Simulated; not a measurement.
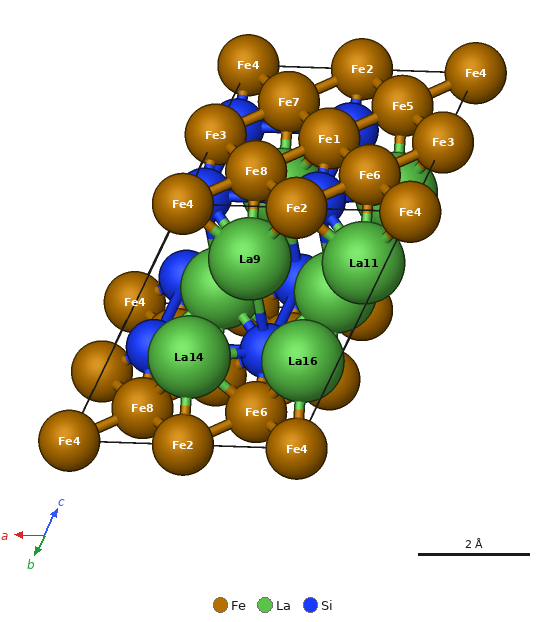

The structure as given in the input (ball-and-stick view of the cell of the calculation, seen at an oblique angle; atoms are numbered from 1 in the order of the input). An atom can appear more than once, as a periodic image.

LaFeSi: single-point calculation

- system: LaFeSi (P4/nmm, 24 atoms in the cell)
- method: DFT, PBE, plane waves, PAW, no spin polarisation

The structure derives from a Materials Project entry. Some settings of this run were made unusual or wrong on purpose. Figures and captions count atoms from 1; the log counts them from 0 in places.

## The input
```yaml
crystal:
  lattice:
    - [-4.33171452, 0.0, 0.0]
    - [0.0, -4.33171452, 0.0]
    - [2.16585726, 2.16585726, 3.80830219]
  atoms:
    - { symbol: Fe, position: [0.5, 0.5, 0.0] }
    - { symbol: Fe, position: [0.5, 1.0, 0.0] }
    - { symbol: Fe, position: [1.0, 0.5, 0.0] }
    - { symbol: Fe, position: [1.0, 1.0, 0.0] }
    - { symbol: Fe, position: [0.25, 0.25, 0.0] }
    - { symbol: Fe, position: [0.25, 0.75, 0.0] }
    - { symbol: Fe, position: [0.75, 0.25, 0.0] }
    - { symbol: Fe, position: [0.75, 0.75, 0.0] }
    - { symbol: La, position: [0.5955710983, 0.8455710983, 0.6911421967] }
    - { symbol: La, position: [0.5955710983, 0.3455710983, 0.6911421967] }
    - { symbol: La, position: [0.0955710983, 0.8455710983, 0.6911421967] }
    - { symbol: La, position: [0.0955710983, 0.3455710983, 0.6911421967] }
    - { symbol: La, position: [0.6544289017, 0.4044289017, 0.3088578033] }
    - { symbol: La, position: [0.6544289017, 0.9044289017, 0.3088578033] }
    - { symbol: La, position: [0.1544289017, 0.4044289017, 0.3088578033] }
    - { symbol: La, position: [0.1544289017, 0.9044289017, 0.3088578033] }
    - { symbol: Si, position: [0.3270400698, 0.5770400698, 0.1540801396] }
    - { symbol: Si, position: [0.3270400698, 0.0770400698, 0.1540801396] }
    - { symbol: Si, position: [0.8270400698, 0.5770400698, 0.1540801396] }
    - { symbol: Si, position: [0.8270400698, 0.0770400698, 0.1540801396] }
    - { symbol: Si, position: [0.9229599302, 0.6729599302, 0.8459198604] }
    - { symbol: Si, position: [0.9229599302, 0.1729599302, 0.8459198604] }
    - { symbol: Si, position: [0.4229599302, 0.6729599302, 0.8459198604] }
    - { symbol: Si, position: [0.4229599302, 0.1729599302, 0.8459198604] }
basis:
  ecutwfc: 420
  xc_grid: 2
kpoints:
  mp_grid: { grid: [3, 3, 3], shift: [0.0, 0.0, 0.0] }
hamiltonian:
  xc: pbe
scf:
  occupations: { method: gaussian, width: 0.05 }
  max_iter: 50
output:
  forces: true
  eigenvalues: true
  stress: true
```

Command:
```bash
dft run input.yaml --threads 8 --pin off --max-ram 14336MiB --backend cpu --events-out ev --progress --plain --runs-dir out
```

## What the program printed
```
Engine: dft, aarch64-unknown-linux-gnu
Pseudopotentials: kind: paw
Pseudopotential: Fe, paw, valence charge 16, recommended cutoff 420 eV (normal), Fe.paw
Pseudopotential: La, paw, valence charge 11, recommended cutoff 420 eV (normal), La.paw
Pseudopotential: Si, paw, valence charge 4, recommended cutoff 420 eV (normal), Si.paw
Functional definition: PBE
  parameter kappa = 0.804
  parameter beta = 0.06672455060314922
  exchange = pbe_x(kappa = kappa, mu = beta*pi^2/3)
  correlation = pbe_c(beta = beta)
Crystal: 24 atoms, lattice volume = 71.458 Å³
Basis set: ecut = 420 eV, 1405 PW (Γ), exchange–correlation on 60×60×72 points (8 copies of the dense FFT grid, shifted against one another)
Bands: 149, of which v1, the nominal top of the filled ones, is band 124 counted from 1 (123 counted from 0)
Symmetry: 64 space group operations
Space group: P4/nmm (ITA 129), of the structure as read, at distance tolerance 4.1e-5 Å
k-points: 6 of 27
Non-local potential: Fe, projectors of the file, l = 0: 3, l = 1: 2, l = 2: 3, l = 3: 1
Non-local potential: La, projectors of the file, l = 0: 3, l = 1: 2, l = 2: 2, l = 3: 3
Non-local potential: Si, projectors of the file, l = 0: 2, l = 1: 2, l = 2: 2
PAW form: soft (Blöchl's): semilocal exchange-correlation on the pseudo side does not see the compensation charge
PAW one-centre angular grid: Fe, 590 points (default); XC on 64 Gauss nodes
PAW one-centre angular grid: La, 590 points (default); XC on 64 Gauss nodes
PAW one-centre angular grid: Si, 110 points (default); XC on 64 Gauss nodes
Initial density: superposition of atomic densities (neutral atoms: chi_scale 0, normalization atom), corrected by the library's trained network
Initial wavefunctions: pseudopotential atomic-orbital guess
Functional: x = pbe(κ = 0.804, μ = 0.2195149727645171), c = pbe(β = 0.06672455060314922)
SCF iter   1: F=—  HF=-92224.191254 eV  |F-HF|=—  |Δ(HF+E_count)|=         —  Δρ=5.51e0  dr2=1.93e4  ethr=1.77e-3  ⟨swp⟩=31.0  Hψ=11838  notcnv=0  defer=68
preconditioner: auto → LDOS  [insulator: Δε(μ)=0.166 eV  Ē_g=26.657 eV  σ=0.050 eV  W_gap=0.69  n_scr=60 (ndim 8)  ℏωp=66.9 eV  f_vac=0.058  D(μ)=11.87/eV (n_scr^D=202)  ε∞_Penn≈7.3  β→1.0]
SCF iter   2: F=—  HF=-91597.994976 eV  |F-HF|=—  |Δ(HF+E_count)|=    6.26e2  Δρ=3.43e0  dr2=4.70e3  ethr=1.77e-3  ⟨swp⟩=46.0  Hψ=37295  notcnv=250  defer=145
SCF iter   3: F=—  HF=-89422.956964 eV  |F-HF|=—  |Δ(HF+E_count)|=    2.18e3  Δρ=1.32e0  dr2=1.09e3  ethr=1.77e-3  ⟨swp⟩=44.8  Hψ=21862  notcnv=34  defer=116
automatic band count: iteration 3 solves 144 bands in place of 149: the levels show a gap, and the empty bands left out lie too high to hold charge; the band table lists the bands solved (type scf.n_extra_bands for more)
SCF iter   4: F=—  HF=-89089.758603 eV  |F-HF|=—  |Δ(HF+E_count)|=    3.33e2  Δρ=8.60e-1  dr2=4.26e2  ethr=1.77e-3  ⟨swp⟩=43.2  Hψ=12206  notcnv=2  defer=106
SCF iter   5: F=—  HF=-88960.509136 eV  |F-HF|=—  |Δ(HF+E_count)|=    1.29e2  Δρ=4.39e-1  dr2=1.33e2  ethr=1.77e-3  ⟨swp⟩=33.8  Hψ=12334  notcnv=0  defer=48
automatic band count: iteration 5 solves 149 bands in place of 144: the levels no longer show a gap clear of their residuals, so the SCF keeps every band
SCF iter   6: F=—  HF=-88924.454172 eV  |F-HF|=—  |Δ(HF+E_count)|=    3.61e1  Δρ=1.65e-1  dr2=9.40e0  ethr=1.77e-3  ⟨swp⟩=21.8  Hψ=5391  notcnv=0  defer=120
SCF iter   7: F=—  HF=-88921.375865 eV  |F-HF|=—  |Δ(HF+E_count)|=    3.08e0  Δρ=6.76e-2  dr2=2.07e0  ethr=1.77e-3  ⟨swp⟩=11.5  Hψ=4363  notcnv=0  defer=119
SCF iter   8: F=—  HF=-88920.438611 eV  |F-HF|=—  |Δ(HF+E_count)|=   9.37e-1  Δρ=1.01e-2  dr2=4.33e-2  ethr=8.36e-4  ⟨swp⟩=11.5  Hψ=2705  notcnv=0  defer=113
SCF iter   9: F=—  HF=-88920.466519 eV  |F-HF|=—  |Δ(HF+E_count)|=   2.79e-2  Δρ=4.04e-3  dr2=7.19e-3  ethr=1.74e-5  ⟨swp⟩=7.7  Hψ=4693  notcnv=0  defer=113
SCF iter  10: F=—  HF=-88920.465666 eV  |F-HF|=—  |Δ(HF+E_count)|=   8.53e-4  Δρ=1.05e-3  dr2=4.77e-4  ethr=2.90e-6  ⟨swp⟩=7.2  Hψ=3776  notcnv=0  defer=113
SCF iter  11: F=—  HF=-88920.465640 eV  |F-HF|=—  |Δ(HF+E_count)|=   2.56e-5  Δρ=8.49e-5  dr2=4.13e-6  ethr=1.92e-7  ⟨swp⟩=7.8  Hψ=4056  notcnv=0  defer=113
SCF iter  12: F=—  HF=-88920.465646 eV  |F-HF|=—  |Δ(HF+E_count)|=   6.16e-6  Δρ=6.13e-5  dr2=3.84e-6  ethr=1.67e-9  ⟨swp⟩=15.3  Hψ=7707  notcnv=0  defer=113
SCF iter  13: F=—  HF=-88920.465644 eV  |F-HF|=—  |Δ(HF+E_count)|=   2.10e-6  Δρ=2.17e-5  dr2=4.95e-7  ethr=1.55e-9  ⟨swp⟩=4.3  Hψ=1746  notcnv=0  defer=113
SCF iter  14: F=-88920.465644 eV  HF=-88920.465644 eV  |F-HF|=3.43e-8  |Δ(HF+E_count)|=   5.64e-8  Δρ=9.31e-6  dr2=3.55e-8  ethr=4.03e-11  ⟨swp⟩=91.2  Hψ=31661  notcnv=0
SCF 1 converged in 14 iterations: F = -88920.465644 eV  dr2 = 3.55e-8
  greatest PAW one-centre occupation: 1.912 electrons in one spin orbital (limit 2), on the Fe atom at site 7 (counted from 0), in its partial waves of l = 1
```

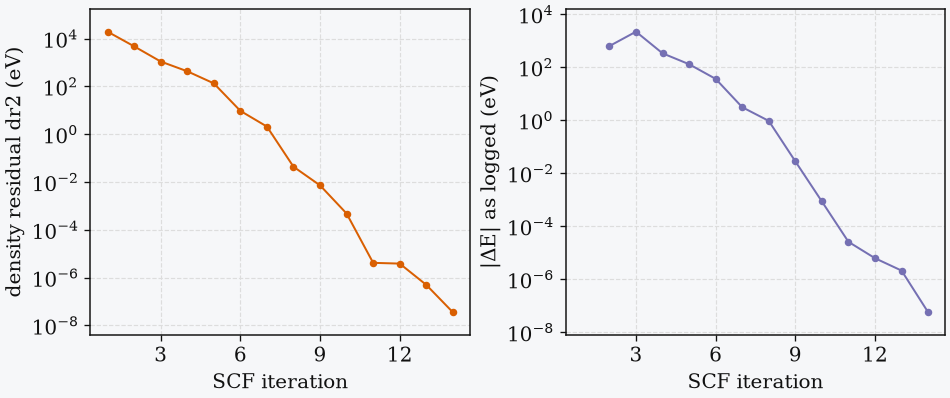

Convergence of the self-consistent field: density residual dr2 and size of the energy change against the SCF iteration. The residual falls at every step.

```
SCF converged after 14 iterations
Free energy (F): -88920.465644 eV
Harris-Foulkes:  -88920.465644 eV  (|F-HF|=3.43e-8)
Internal energy: -88920.454714 eV  (E = F + TS)
E sigma→0 (E₀):  -88920.460179 eV
Entropy (-TS):   -0.010930 eV (-0.455 meV/atom)
Fermi energy:    85.093629 eV
--- Per-component energies (eV) ---
  E_band       = 12095.174828
  E_kinetic    = 7393.405551
  E_local      = -18519.823084  (includes V_loc(G=0)·N_el)
  E_nonlocal   = 5968.800479
  E_hartree    = 13061.803306
  E_xc         = -2953.096921
  E_vxc        = -3342.531848  (∫ρ·V_xc dr)
  E_paw        = -60154.803969  (= ΣΔE_a)
  E_vpaw       = -5528.327652  (= ΣTr[D̂ρ^β])
  E_aug_tail   = 0.007537  (compensation charges beyond the density's cutoff)
  E_ewald      = -33716.747614
  E_smearing   = -0.010930  (= −TS)
  E_closure    = 0.000000  (closes the sum)
  Σ components = -88920.465644   (vs F -88920.465644, Δ=0.00e0)
--- Forces (eV/Å), atoms counted from 1 ---
  atom   1  Fe    -0.00000000    -0.00000000     0.00000000
  atom   2  Fe     0.00000000     0.00000000     0.00000000
  atom   3  Fe     0.00000000     0.00000000    -0.00000000
  atom   4  Fe    -0.00000000     0.00000000    -0.00000000
  atom   5  Fe    -0.00000000    -0.00000000     0.00000000
  atom   6  Fe    -0.00000000     0.00000000    -0.00000000
  atom   7  Fe    -0.00000000    -0.00000000    -0.00000000
  atom   8  Fe     0.00000000     0.00000000     0.00000000
  atom   9  La    -0.00000000    -0.00000000  -217.98740376
  atom  10  La    -0.00000000    -0.00000000  -217.98740376
  atom  11  La    -0.00000000    -0.00000000  -217.98740376
  atom  12  La    -0.00000000     0.00000000  -217.98740376
  atom  13  La    -0.00000000     0.00000000   217.98740376
  atom  14  La     0.00000000     0.00000000   217.98740376
  atom  15  La    -0.00000000    -0.00000000   217.98740376
  atom  16  La    -0.00000000     0.00000000   217.98740376
  atom  17  Si    -0.00000000     0.00000000   110.01421806
  atom  18  Si    -0.00000000    -0.00000000   110.01421806
  atom  19  Si     0.00000000    -0.00000000   110.01421806
  atom  20  Si    -0.00000000     0.00000000   110.01421806
  atom  21  Si    -0.00000000    -0.00000000  -110.01421806
  atom  22  Si    -0.00000000     0.00000000  -110.01421806
  atom  23  Si     0.00000000    -0.00000000  -110.01421806
  atom  24  Si     0.00000000     0.00000000  -110.01421806
  max |Σ_I F_I| component: 9.95e-14 eV/Å
--- Stress (GPa, compression-positive) ---
     8042.109474       0.000000      -0.000000
        0.000000    8042.109474       0.000000
        0.000000       0.000000    7662.872363
  P = ⅓ Tr σ = 7915.6971 GPa (79156.971 kbar)
--- Band table (eV; the first three rows and the last of 6) ---
  k-point 0: bands = ["-24.2327", "-21.1646", "-21.1646", "-21.1646", "-21.1646", "-19.4717", "-19.4717", "-18.6850", "1.7823", "1.7823", "5.3261", "5.3261", "6.5735", "9.4140", "9.4140", "9.4140", "9.4140", "9.6305", "9.6305", "9.6305", "9.6305", "10.9136", "10.9136", "10.9136", "10.9136", "11.4634", "11.4634", "12.8857", "16.8468", "16.8468", "18.4684", "18.4684", "35.1607", "43.3226", "43.3226", "43.3563", "43.3563", "43.3563", "43.3563", "43.6934", "47.8135", "48.1907", "48.1907", "49.3756", "49.3756", "49.3756", "49.3756", "52.5957", "52.5957", "52.6676", "53.5530", "54.2571", "54.2571", "54.2571", "54.2571", "55.3487", "56.1372", "56.1372", "56.6337", "56.6337", "56.6337", "56.6337", "56.9839", "56.9839", "58.7416", "58.7416", "61.9310", "62.0640", "62.0640", "62.0640", "62.0640", "62.9343", "62.9343", "62.9343", "62.9343", "63.1167", "63.1167", "63.8423", "63.8423", "67.3940", "67.3940", "67.3940", "67.3940", "67.3956", "67.3956", "68.5620", "68.5620", "69.4166", "69.4166", "72.4917", "72.4917", "72.5145", "74.2695", "74.2695", "74.2695", "74.2695", "74.7446", "75.2089", "76.3724", "76.3724", "76.8254", "76.8254", "76.8254", "76.8254", "77.5266", "77.5266", "77.5266", "77.5266", "78.0852", "78.0852", "78.5067", "79.5010", "79.6960", "79.6960", "80.3072", "80.7545", "80.7545", "80.7545", "80.7545", "82.2351", "83.9254", "83.9254", "83.9254", "83.9254", "85.5739", "85.8668", "85.8668", "86.1697", "86.1697", "86.2040", "86.2040", "86.2040", "86.2040", "87.3649", "87.5629", "87.5629", "87.5629", "87.5629", "88.3501", "88.3501", "88.9873", "88.9873", "89.1378", "89.1378", "89.3343", "90.4725", "90.4725", "90.4725", "90.4725"]
  k-point 1: bands = ["-24.2189", "-21.1678", "-21.1678", "-21.1678", "-21.1678", "-19.4725", "-19.4725", "-18.6832", "1.7878", "1.7878", "5.3293", "5.3293", "6.5341", "9.4108", "9.4108", "9.4108", "9.4108", "9.6353", "9.6353", "9.6353", "9.6353", "10.9220", "10.9220", "10.9220", "10.9220", "11.4457", "11.4457", "12.8980", "16.8504", "16.8504", "18.4615", "18.4615", "36.9997", "42.5526", "42.5526", "42.5526", "42.5526", "42.8514", "43.2418", "43.2418", "46.1383", "47.8232", "49.4428", "49.4428", "49.4428", "49.4428", "49.8419", "49.8419", "52.0850", "52.0850", "53.7811", "54.2168", "54.2168", "56.6495", "56.6495", "56.6495", "56.6495", "57.1878", "57.1878", "57.4744", "57.4744", "57.4744", "57.4744", "58.0464", "58.0464", "61.7979", "61.7979", "61.7979", "61.7979", "62.1451", "62.5305", "62.5305", "62.9394", "62.9394", "62.9394", "62.9394", "63.9092", "65.2647", "65.2647", "65.2647", "65.2647", "66.1388", "66.1388", "67.8806", "67.8806", "68.1605", "68.1605", "68.5573", "68.5573", "71.7216", "71.8841", "71.8841", "71.8841", "71.8841", "73.0727", "73.0727", "73.4769", "74.0356", "74.5547", "74.5547", "75.2888", "75.2888", "75.2888", "75.2888", "76.9641", "76.9641", "76.9641", "76.9641", "78.7659", "79.2747", "79.3319", "79.3319", "80.3541", "81.8745", "83.0524", "83.0524", "83.5152", "83.5152", "83.5152", "83.5152", "84.6217", "84.6217", "85.3974", "85.3974", "86.2284", "86.3580", "86.3580", "86.3580", "86.3580", "86.7898", "86.7898", "86.7898", "86.7898", "87.2708", "87.2708", "87.7444", "87.7444", "87.7444", "87.7444", "88.7246", "88.8105", "88.8105", "88.9142", "88.9709", "88.9709", "89.1854", "90.0746", "90.0746", "90.0746"]
  k-point 2: bands = ["-23.8050", "-22.6573", "-20.7556", "-20.7556", "-19.9085", "-19.9085", "-19.8032", "-18.9486", "2.8847", "2.8847", "5.7761", "5.7862", "5.7862", "5.8593", "7.1339", "7.1524", "7.3896", "8.7441", "10.6150", "10.6150", "11.1824", "11.1824", "11.6466", "12.4169", "12.6398", "13.3917", "13.9719", "13.9719", "15.4430", "15.8037", "17.1925", "17.1925", "36.5128", "39.9971", "43.2946", "43.2946", "43.4158", "43.4158", "44.1074", "44.2124", "48.0951", "48.0951", "49.0757", "49.2756", "49.2756", "49.6370", "49.8857", "50.4897", "51.7282", "53.1652", "53.4746", "53.8295", "54.1264", "54.1264", "56.0650", "56.0956", "56.0956", "56.5272", "57.2765", "57.6069", "57.6069", "57.9905", "57.9905", "58.1295", "59.5803", "59.5803", "60.2027", "60.3373", "61.0166", "61.0166", "61.2134", "62.2213", "62.2213", "62.6304", "63.6200", "63.7703", "63.7703", "65.0315", "66.4588", "66.6210", "67.1084", "67.1084", "67.2400", "67.2759", "67.2759", "69.1251", "69.1687", "70.3397", "70.3952", "70.3952", "70.6830", "70.6830", "70.7326", "70.9267", "71.7505", "71.7505", "72.7007", "74.1106", "74.1106", "75.0987", "75.2088", "76.3047", "76.7701", "77.1070", "77.4097", "78.5597", "79.3761", "79.3761", "79.6693", "79.7215", "79.7215", "80.5033", "81.6291", "81.7083", "81.7126", "81.8602", "81.8602", "82.6678", "83.0618", "83.0618", "84.7992", "84.7992", "84.9467", "85.3626", "85.5174", "85.7709", "85.7709", "85.8194", "86.2885", "86.2885", "86.2899", "86.5069", "86.5069", "86.5571", "87.0851", "87.1022", "87.5783", "87.5783", "87.6270", "87.6270", "87.7609", "88.2435", "88.9420", "89.0964", "89.1938", "89.1938", "89.6737", "89.6854", "89.7322"]
  k-point 5: bands = ["-23.3358", "-22.1459", "-22.1459", "-20.9754", "-19.6476", "-19.6476", "-19.4979", "-19.0862", "2.6550", "4.3297", "4.3297", "4.4230", "5.0676", "7.6764", "8.1182", "8.6188", "8.6188", "8.9905", "8.9905", "10.0998", "10.9684", "10.9684", "11.7813", "11.8685", "11.8685", "12.2450", "12.4833", "14.4891", "16.4205", "16.4205", "17.2514", "18.0466", "36.8909", "41.3340", "41.3481", "41.3481", "43.6787", "43.6787", "44.5711", "44.6760", "46.7950", "49.2568", "49.2568", "49.5215", "49.5913", "49.5913", "50.2516", "50.8927", "53.7690", "53.7760", "53.7760", "54.1676", "54.1676", "54.2214", "54.8514", "54.8514", "55.1057", "55.7069", "56.0775", "57.4124", "57.6208", "57.6208", "58.6145", "59.1016", "59.2802", "59.8402", "59.8402", "60.3021", "60.4080", "60.4815", "61.0330", "63.2058", "63.7328", "63.7328", "64.7956", "64.7956", "65.1182", "65.7345", "66.1800", "66.1800", "66.3149", "66.9028", "66.9028", "67.3654", "67.3654", "68.0889", "68.3287", "69.0275", "69.1856", "69.1856", "69.4735", "69.9495", "69.9555", "70.1578", "71.5484", "71.5484", "74.3608", "75.0997", "75.9919", "75.9965", "75.9965", "76.2343", "76.2343", "76.9225", "78.0712", "78.2170", "78.2170", "78.7370", "79.9128", "79.9128", "80.0915", "80.8579", "81.3641", "81.8695", "81.8695", "81.9986", "82.4369", "82.6053", "82.6053", "83.3395", "84.4001", "84.5604", "84.5604", "84.6342", "85.0928", "85.5227", "85.5227", "85.5273", "85.5273", "85.8396", "85.8396", "85.8938", "86.6413", "86.7889", "86.9040", "87.2569", "87.2916", "87.3234", "87.3234", "88.6013", "88.6822", "88.6822", "89.0206", "89.0563", "89.0563", "89.1074", "89.6773", "89.6886", "89.7408"]
```

## What the run reported

```tsv
quantity	value
outcome	converged
space group (tolerance 0.01 Å)	P4/nmm (129)
electrons treated	248
free energy	−88920.4656 eV
Fermi energy	85.094 eV
gap on the k-point mesh	none (metallic)
pressure	7915.70 GPa
largest force (length of the vector)	217.987 eV/Å
hardware	8 threads of Arm Neoverse V2, 24 GiB of memory available, shared host
wall time	8.6 s (CPU time 65 s)
peak memory	0.81 GiB
```

## Diagnosis

The input was spoiled on purpose: a lattice far too small (`crystal.lattice`). The atoms are squeezed together and the pressure is enormous. The run converged all the same; its numbers are those of the faulty input and shouldn't be used.
